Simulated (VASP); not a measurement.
# MnS (Rambergite): magnetic orders

Is MnS (Rambergite) a ferromagnet or an antiferromagnet at this level? The start is a cell from a database of measured crystal structures.

Calculated with VASP 6.6.1; PBEsol, DFT+U (Mn d 4 eV), spin-polarised, from parallel moments; plane waves and PAW (Mn_pv, S), in the first sound run; inputs show where later runs differ.

The database entry behind the starting cell differs from later determinations by our own check (about 0.3 % short against later determinations), so it need not match the best structure at ambient conditions.

## (1) The starting structure

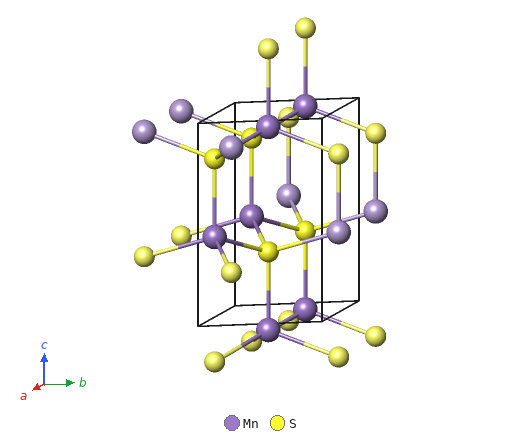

The cell as given, slightly off an axis (manganese light purple, sulfur yellow). 2×1×1 cells are drawn. Some periodic images of atoms are drawn too.

Structure file:

```xyz
4
Lattice="3.9760 0.0000 0.0000 -1.9880 3.4433 0.0000 0.0000 0.0000 6.4320" Properties=species:S:1:pos:R:3 pbc="T T T"
Mn    0.0000    2.2955    0.0000
Mn    1.9880    1.1478    3.2160
S     0.0000    2.2955    2.4763
S     1.9880    1.1478    5.6923
```

## (2) Magnetic order, 4 atoms, start order ferro

Each run starts from other signs of the moments at the same geometry and cutoff; gentle mixing helps it keep them. Any wave vector in a name is a fraction of the reciprocal vectors of the first cell as typed.

The input, INCAR:

```
SYSTEM = MnS
PREC = Accurate
ENCUT = 350
EDIFF = 1E-06
NELM = 150
ISMEAR = -1
SIGMA = 0.1
LREAL = .FALSE.
ALGO = Normal
GGA = PS
NBANDS = 28
ISPIN = 2
MAGMOM = 4.5 4.5 0 0
LDAU = .TRUE.
LDAUTYPE = 2
LDAUL = 2 -1
LDAUU = 4 0
LDAUJ = 0 0
LDAUPRINT = 1
LASPH = .TRUE.
LMAXMIX = 4
LORBIT = 11
LWAVE = .FALSE.
LCHARG = .TRUE.
KPAR = 4
AMIX = 0.2
BMIX = 1E-04
AMIX_MAG = 0.8
BMIX_MAG = 1E-04
```

The input, POSCAR:

```
MnS
1.0
    3.9760000000      0.0000000000      0.0000000000
   -1.9880000000      3.4433170054      0.0000000000
    0.0000000000      0.0000000000      6.4320000000
Mn S
2 2
Direct
    0.3333333333      0.6666666667      0.0000000000
    0.6666666667      0.3333333333      0.5000000000
    0.3333333333      0.6666666667      0.3850000000
    0.6666666667      0.3333333333      0.8850000000
```

The input, KPOINTS:

```
Automatic mesh
0
Gamma
10 10 6
0 0 0
```

Potentials, in the order of the species: Mn_pv and S (PBE family, release 64).

Command:

```bash
> mpirun -np 4 vasp_std
```

Log:

```text
[banner, memory and clock lines left out]
running    4 mpi-ranks, on    1 nodes
 distrk:  each k-point on    1 cores,    4 groups
 distr:  one band on    1 cores,    1 groups

 POSCAR found type information on POSCAR MnS
 POSCAR found :  2 types and       4 ions
|                                                                             |
|               ----> ADVICE to this user running VASP <----                  |
|                                                                             |
|     You enforced a specific xc type in the INCAR file but a different       |
|     [... a line on the potential file left out ...]
|     I HOPE YOU KNOW WHAT YOU ARE DOING!                                     |
|                                                                             |

 LDA part: xc-table for (Slater+PW92), standard interpolation
 POSCAR, INCAR and KPOINTS ok, starting setup
 FFT: planning ... GRIDC
 FFT: planning ... GRID_SOFT
 FFT: planning ... GRID
 WAVECAR not read
 entering main loop
       N       E                     dE             d eps       ncg     rms          rms(c)
DAV:   1     0.298066494045E+03    0.29807E+03   -0.17628E+04  7192   0.106E+03
DAV:   2    -0.559947136677E+01   -0.30367E+03   -0.28964E+03  6676   0.328E+02
DAV:   3    -0.262162265736E+02   -0.20617E+02   -0.20333E+02  7328   0.923E+01
DAV:   4    -0.266788948878E+02   -0.46267E+00   -0.46155E+00  7200   0.141E+01
DAV:   5    -0.266884128569E+02   -0.95180E-02   -0.95157E-02  7388   0.220E+00    0.147E+01
DAV:   6    -0.272861772973E+02   -0.59776E+00   -0.56592E+00  6980   0.225E+01    0.134E+01
DAV:   7    -0.271973482369E+02    0.88829E-01   -0.24517E+00  7936   0.118E+01    0.117E+01
DAV:   8    -0.271780569732E+02    0.19291E-01   -0.48207E-01  7184   0.395E+00    0.716E+00
DAV:   9    -0.271714770036E+02    0.65800E-02   -0.32200E-02  7872   0.201E+00    0.401E+00
DAV:  10    -0.271715488406E+02   -0.71837E-04   -0.22609E-02  7128   0.127E+00    0.610E-01
DAV:  11    -0.271705803451E+02    0.96850E-03   -0.34713E-03  7684   0.444E-01    0.246E-01
DAV:  12    -0.271705036786E+02    0.76666E-04   -0.15370E-03  7372   0.333E-01    0.234E-01
DAV:  13    -0.271705259579E+02   -0.22279E-04   -0.18561E-04  7428   0.998E-02    0.180E-01
DAV:  14    -0.271705513641E+02   -0.25406E-04   -0.53825E-05  6936   0.896E-02    0.735E-02
DAV:  15    -0.271705505619E+02    0.80222E-06   -0.26765E-05  7432   0.403E-02    0.163E-02
DAV:  16    -0.271705507227E+02   -0.16084E-06   -0.23491E-06  5416   0.104E-02
   1 F= -.27170551E+02 E0= -.27170516E+02  d E =-.689220E-04  mag=    10.0000
```

The job ended after 14 s (4 MPI ranks of Intel Xeon 6975P-C (Granite Rapids), shared host; peak memory 0.95 GiB; 56 s of CPU time).

The logs omit lines about the potential files and the build; timing stands in the text.

OUTCAR, selected parts (step 2):

```text
ion  position               nearest neighbor table
   1  0.333  0.667  0.000-   4 2.41   4 2.41   4 2.41   3 2.48
   2  0.667  0.333  0.500-   3 2.41   3 2.41   3 2.41   4 2.48
   3  0.333  0.667  0.385-   2 2.41   2 2.41   2 2.41   1 2.48
   4  0.667  0.333  0.885-   1 2.41   1 2.41   1 2.41   2 2.48

  LATTYP: Found a hexagonal cell.
 ALAT       =     3.9760000000
 C/A-ratio  =     1.6177062374

 Subroutine GETGRP returns: Found 12 space group operations
 (whereof  6 operations were pure point group operations)

The static configuration has the point symmetry C_3v.
 The point group associated with its full space group is C_6v.

 Found     56 irreducible k-points:

   k-points           NKPTS =     56   k-points in BZ     NKDIM =     56   number of bands    NBANDS=     28

   dimension x,y,z NGX =    24 NGY =   24 NGZ =   40
   dimension x,y,z NGXF=    48 NGYF=   48 NGZF=   80

   ENCUT  =  350.0 eV  25.72 Ry    5.07 a.u.   6.07  6.07  9.81*2*pi/ulx,y,z

   NELECT =      38.0000    total number of electrons

 k-points in reciprocal lattice and weights: Automatic mesh
   0.00000000  0.00000000  0.00000000       0.002
   0.10000000  0.00000000  0.00000000       0.010
   0.20000000  0.00000000  0.00000000       0.010
   0.30000000  0.00000000  0.00000000       0.010
   0.40000000  0.00000000  0.00000000       0.010
   0.50000000  0.00000000  0.00000000       0.005
   0.10000000  0.10000000  0.00000000       0.010
   0.20000000  0.10000000  0.00000000       0.020
   0.30000000  0.10000000  0.00000000       0.020
[...]
0.40000000  0.20000000  0.50000000       0.010
   0.30000000  0.30000000  0.50000000       0.010

atom =   1  type =  1  l = 2

 onsite density matrix

spin component  1

  0.9363 -0.0000  0.0000  0.0026  0.0000
 -0.0000  0.9338 -0.0000 -0.0000  0.0026
  0.0000 -0.0000  0.9396 -0.0000 -0.0000
  0.0026 -0.0000 -0.0000  0.9338 -0.0000
  0.0000  0.0026 -0.0000 -0.0000  0.9363

spin component  2

  0.0483 -0.0000 -0.0000  0.0190 -0.0000
 -0.0000  0.0284 -0.0000 -0.0000  0.0190
 -0.0000 -0.0000  0.0584  0.0000 -0.0000
  0.0190 -0.0000  0.0000  0.0284 -0.0000
 -0.0000  0.0190 -0.0000 -0.0000  0.0483

 occupancies and eigenvectors

  o =  0.0169  v =  0.0000  0.0000  0.0000  0.0000  0.0000  0.0000 -0.8549  0.0000 -0.0000  0.5188      0.0000  0.0000  0.0000  0.0000  0.0000  0.0000  0.0000  0.0000  0.0000  0.0000
  o =  0.0169  v =  0.0000  0.0000  0.0000  0.0000  0.0000  0.5188  0.0000 -0.0000 -0.8549 -0.0000      0.0000  0.0000  0.0000  0.0000  0.0000  0.0000  0.0000  0.0000  0.0000  0.0000
  o =  0.0584  v =  0.0000  0.0000  0.0000  0.0000  0.0000  0.0000  0.0000  1.0000  0.0000  0.0000      0.0000  0.0000  0.0000  0.0000  0.0000  0.0000  0.0000  0.0000  0.0000  0.0000
  o =  0.0598  v =  0.0000  0.0000  0.0000  0.0000  0.0000 -0.0000 -0.5188  0.0000 -0.0000 -0.8549      0.0000  0.0000  0.0000  0.0000  0.0000  0.0000  0.0000  0.0000  0.0000  0.0000
  o =  0.0598  v =  0.0000  0.0000  0.0000  0.0000  0.0000  0.8549 -0.0000  0.0000  0.5188 -0.0000      0.0000  0.0000  0.0000  0.0000  0.0000  0.0000  0.0000  0.0000  0.0000  0.0000
  o =  0.9321  v =  0.0000 -0.8475  0.0000 -0.0000  0.5308  0.0000  0.0000  0.0000  0.0000  0.0000      0.0000  0.0000  0.0000  0.0000  0.0000  0.0000  0.0000  0.0000  0.0000  0.0000
  o =  0.9321  v = -0.5308 -0.0000  0.0000  0.8475  0.0000  0.0000  0.0000  0.0000  0.0000  0.0000      0.0000  0.0000  0.0000  0.0000  0.0000  0.0000  0.0000  0.0000  0.0000  0.0000
  o =  0.9379  v =  0.0000  0.5308  0.0000  0.0000  0.8475  0.0000  0.0000  0.0000  0.0000  0.0000      0.0000  0.0000  0.0000  0.0000  0.0000  0.0000  0.0000  0.0000  0.0000  0.0000
  o =  0.9379  v =  0.8475 -0.0000 -0.0000  0.5308 -0.0000  0.0000  0.0000  0.0000  0.0000  0.0000      0.0000  0.0000  0.0000  0.0000  0.0000  0.0000  0.0000  0.0000  0.0000  0.0000
  o =  0.9396  v = -0.0000  0.0000 -1.0000 -0.0000  0.0000  0.0000  0.0000  0.0000  0.0000  0.0000      0.0000  0.0000  0.0000  0.0000  0.0000  0.0000  0.0000  0.0000  0.0000  0.0000

atom =   2  type =  1  l = 2

 onsite density matrix

spin component  1

  0.9363  0.0000  0.0000 -0.0026  0.0000
  0.0000  0.9338  0.0000 -0.0000 -0.0026
  0.0000  0.0000  0.9396  0.0000 -0.0000
 -0.0026 -0.0000  0.0000  0.9338  0.0000
  0.0000 -0.0026 -0.0000  0.0000  0.9363

spin component  2

  0.0483  0.0000 -0.0000 -0.0190 -0.0000
  0.0000  0.0284  0.0000 -0.0000 -0.0190
 -0.0000  0.0000  0.0584 -0.0000 -0.0000
 -0.0190 -0.0000 -0.0000  0.0284  0.0000
 -0.0000 -0.0190 -0.0000  0.0000  0.0483

 occupancies and eigenvectors

  o =  0.0169  v =  0.0000  0.0000  0.0000  0.0000  0.0000 -0.0000 -0.8549 -0.0000 -0.0001 -0.5188      0.0000  0.0000  0.0000  0.0000  0.0000  0.0000  0.0000  0.0000  0.0000  0.0000
  o =  0.0169  v =  0.0000  0.0000  0.0000  0.0000  0.0000 -0.5188  0.0001  0.0000 -0.8549  0.0000      0.0000  0.0000  0.0000  0.0000  0.0000  0.0000  0.0000  0.0000  0.0000  0.0000
  o =  0.0584  v =  0.0000  0.0000  0.0000  0.0000  0.0000  0.0000 -0.0000  1.0000 -0.0000  0.0000      0.0000  0.0000  0.0000  0.0000  0.0000  0.0000  0.0000  0.0000  0.0000  0.0000
  o =  0.0598  v =  0.0000  0.0000  0.0000  0.0000  0.0000 -0.0000  0.5188  0.0000  0.0000 -0.8549      0.0000  0.0000  0.0000  0.0000  0.0000  0.0000  0.0000  0.0000  0.0000  0.0000
  o =  0.0598  v =  0.0000  0.0000  0.0000  0.0000  0.0000  0.8549  0.0000  0.0000 -0.5188 -0.0000      0.0000  0.0000  0.0000  0.0000  0.0000  0.0000  0.0000  0.0000  0.0000  0.0000
  o =  0.9321  v =  0.0000 -0.8475 -0.0000 -0.0000 -0.5308  0.0000  0.0000  0.0000  0.0000  0.0000      0.0000  0.0000  0.0000  0.0000  0.0000  0.0000  0.0000  0.0000  0.0000  0.0000
  o =  0.9321  v = -0.5308  0.0000  0.0000 -0.8475  0.0000  0.0000  0.0000  0.0000  0.0000  0.0000      0.0000  0.0000  0.0000  0.0000  0.0000  0.0000  0.0000  0.0000  0.0000  0.0000
  o =  0.9379  v =  0.0000 -0.5308  0.0000  0.0000  0.8475  0.0000  0.0000  0.0000  0.0000  0.0000      0.0000  0.0000  0.0000  0.0000  0.0000  0.0000  0.0000  0.0000  0.0000  0.0000
  o =  0.9379  v = -0.8475 -0.0000 -0.0000  0.5308 -0.0000  0.0000  0.0000  0.0000  0.0000  0.0000      0.0000  0.0000  0.0000  0.0000  0.0000  0.0000  0.0000  0.0000  0.0000  0.0000
  o =  0.9396  v =  0.0000  0.0000  1.0000  0.0000 -0.0000  0.0000  0.0000  0.0000  0.0000  0.0000      0.0000  0.0000  0.0000  0.0000  0.0000  0.0000  0.0000  0.0000  0.0000  0.0000

 average (electrostatic) potential at core
       1 -70.5810       2 -70.5810       3 -87.0404       4 -87.0404

 E-fermi :   4.7457

 spin component 1
 k-point     1 :       0.0000    0.0000    0.0000
  band No.  band energies     occupation
    ...
     20       3.2152      1.00000
     21       3.2152      1.00000
     22       3.9602      0.99961
     23       4.1119      0.99824
     24       4.1119      0.99824
     25       5.4049      0.00137
     26       6.9352      0.00000
     27      10.0766      0.00000
     28      10.0766      0.00000

 k-point     2 :       0.1000    0.0000    0.0000
  band No.  band energies     occupation
    ...
     20       2.7783      1.00000
     21       3.0510      1.00000
     22       3.5865      0.99999
     23       3.8788      0.99983
     24       4.0144      0.99933
     25       5.9442      0.00001
     26       7.3641      0.00000
     27       9.7343      0.00000
     28      10.2807      0.00000

 k-point     3 :       0.2000    0.0000    0.0000
  band No.  band energies     occupation
    ...
     20       1.8733      1.00000
     21       2.6511      1.00000
     22       2.7483      1.00000
     23       3.6279      0.99999
     24       3.7533      0.99995
     25       6.7727      0.00000
     26       8.0029      0.00000
     27       9.3494      0.00000
     28      10.2293      0.00000

 k-point     4 :       0.3000    0.0000    0.0000
  band No.  band energies     occupation
    ...
     20       0.9921      1.00000
     21       1.9103      1.00000
     22       2.1853      1.00000
     23       3.2262      1.00000
     24       3.4258      1.00000
     25       7.4090      0.00000
     26       8.0115      0.00000
     27       9.0731      0.00000
     28      10.0868      0.00000

 k-point     5 :       0.4000    0.0000    0.0000
  band No.  band energies     occupation
    ...
     20       0.6294      1.00000
     21       1.2043      1.00000
     22       1.8071      1.00000
     23       2.7817      1.00000
     24       3.1563      1.00000
     25       7.6106      0.00000
     26       7.9498      0.00000
     27       8.6474      0.00000
     28      10.4387      0.00000

 k-point     6 :       0.5000    0.0000    0.0000
  band No.  band energies     occupation
    ...
     20       0.3448      1.00000
     21       1.0118      1.00000
     22       1.6568      1.00000
     23       2.5581      1.00000
     24       3.0514      1.00000
     25       7.6093      0.00000
     26       7.9571      0.00000
     27       8.4753      0.00000
     28      10.6470      0.00000

  Total        1.5765423      1.5765423      0.2046506      0.0000000     -0.0000000      0.0000000
  in kB       28.6844666     28.6844666      3.7235243      0.0000000     -0.0000000      0.0000000
  external PRESSURE =      20.3641525 kB  Pullay stress =       0.0000000 kB

  energy-cutoff  :      350.00
  volume of cell :       88.06
      direct lattice vectors                 reciprocal lattice vectors
     3.976000000  0.000000000  0.000000000     0.251509054  0.145208820  0.000000000
    -1.988000000  3.443317005  0.000000000     0.000000000  0.290417640  0.000000000
     0.000000000  0.000000000  6.432000000     0.000000000  0.000000000  0.155472637

 POSITION                                       TOTAL-FORCE (eV/Angst)
 -----------------------------------------------------------------------------------
     -0.00000      2.29554      0.00000        -0.000000     -0.000000      0.218333
      1.98800      1.14777      3.21600         0.000000      0.000000      0.218333
     -0.00000      2.29554      2.47632        -0.000000      0.000000     -0.218333
      1.98800      1.14777      5.69232         0.000000     -0.000000     -0.218333
 -----------------------------------------------------------------------------------
    total drift:                               -0.000002     -0.000004     -0.000444

  FREE ENERGIE OF THE ION-ELECTRON SYSTEM (eV)
  ---------------------------------------------------
  free  energy   TOTEN  =       -27.1705507227 eV

  energy  without entropy=      -27.1704818007  energy(sigma->0) =      -27.17051626

 total charge
# of ion       s       p       d       tot
------------------------------------------
    1        0.268   6.221   4.873  11.362
    2        0.268   6.221   4.873  11.362
    3        1.307   2.462   0.000   3.770
    4        1.307   2.462   0.000   3.770
--------------------------------------------------
tot          3.151  17.366   9.746  30.263

 magnetization (x)
# of ion       s       p       d       tot
------------------------------------------
    1        0.047   0.062   4.457   4.566
    2        0.047   0.062   4.457   4.566
    3        0.006   0.020   0.000   0.026
    4        0.006   0.020   0.000   0.026
--------------------------------------------------
tot          0.106   0.163   8.914   9.183

[... 6 further parts left out ...]
```

The magnetic state follows from one typed start and may not be the lowest. The gap is read on the k-mesh alone, so it is an upper bound where the band edges lie off the mesh. The PAW data sets were made with PBE, which is usual practice but a small mismatch for other functionals.

Numbers from this step:

```yaml
electronic_cycles: 16
electrons: 38
free_energy_toten: -27.17 eV
fermi_energy: 4.746 eV
moment_of_the_cell_from_the_last_line_of_the_log: 10 μB
metallic: no
gap_on_the_k_mesh: 1.293 eV
least_direct_gap_on_the_k_mesh: 1.293 eV
```

Spin moment in the PAW sphere by atom:

| atom | spin moment in the PAW sphere (μB) |
| --- | --- |
| Mn1 | 4.57 |
| Mn2 | 4.57 |
| S3 | 0.03 |
| S4 | 0.03 |

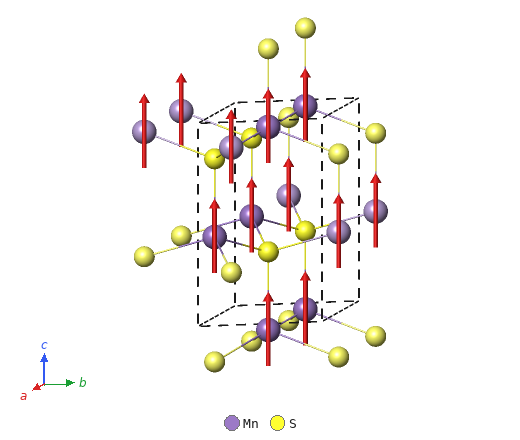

Spin moment in the PAW sphere as arrows, the longest 4.57 μB. Up and down stand for the sign. Arrows give size and sign along the axis of quantisation, drawn up and down the page. 2×1×1 cells are drawn. Some periodic images of atoms are drawn too.

Force by atom:

| atom | x (eV/Å) | y (eV/Å) | z (eV/Å) | size |
| --- | --- | --- | --- | --- |
| Mn1 | 0.000 | 0.000 | 0.218 | 0.218 |
| Mn2 | 0.000 | 0.000 | 0.218 | 0.218 |
| S3 | 0.000 | 0.000 | -0.218 | 0.218 |
| S4 | 0.000 | 0.000 | -0.218 | 0.218 |

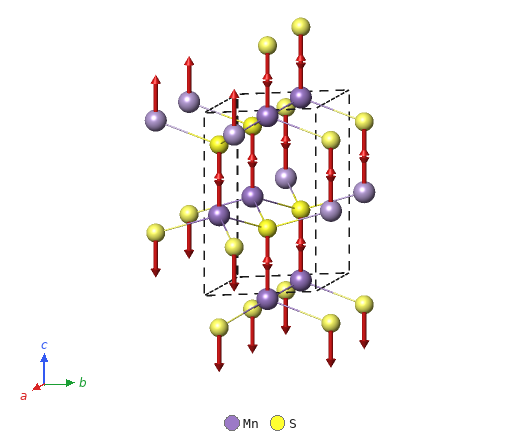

Force as arrows, the longest 0.218 eV/Å. 2×1×1 cells are drawn. Some periodic images of atoms are drawn too.

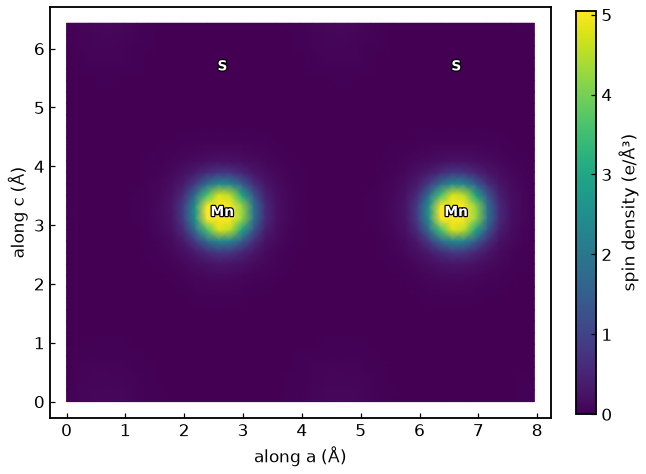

Spin density in the ac plane at fractional y = 0.333, with atoms of Mn and S within 0.2 Å of it.

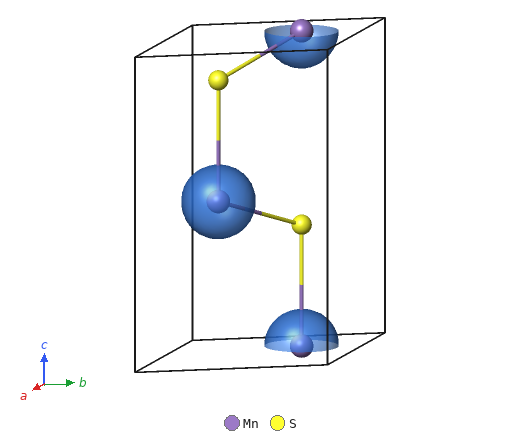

Surface of spin density = 0.56 e/Å³, which holds about 70 % of the integral of its size.

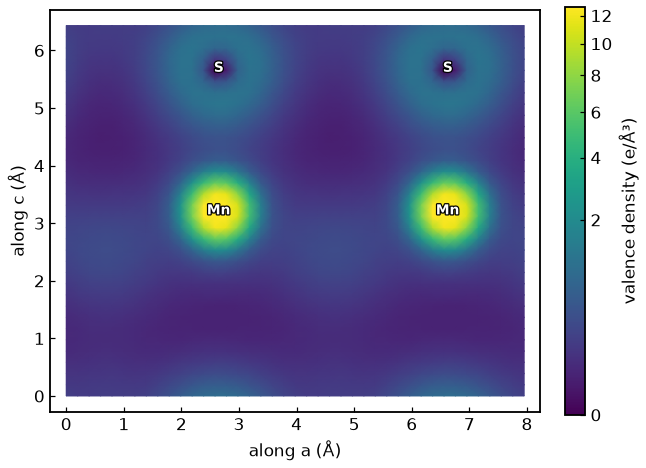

Valence density in the ac plane at fractional y = 0.333, with atoms of Mn and S within 0.2 Å of it. It is the smooth field of the valence electrons, not physical close to the nuclei. The colour scale is stretched toward low values.

The largest moment at the end is 4.57 μB, and the moments of the cell sum to 10.00 μB.

(Part 1 of 5 ends here.)

[Lines on the potential files, build, host, timing and source positions are cut from VASP's logs without a mark.]

[Logs are printed without paths, hosts, clocks, repeated set-up lines and the standing remarks that a program may print on its own settings, such as how far it seeks lower states.]

[Hosts, paths, dates, database ids (printed as entryN), source tags and the programs' standing remarks are cut or masked in the printed files.]

[Runs that stopped without an error message from VASP are left out.]

[In band tables of VASP the shares of atoms and orbitals are scaled to a sum of 1 inside the atoms' spheres.]
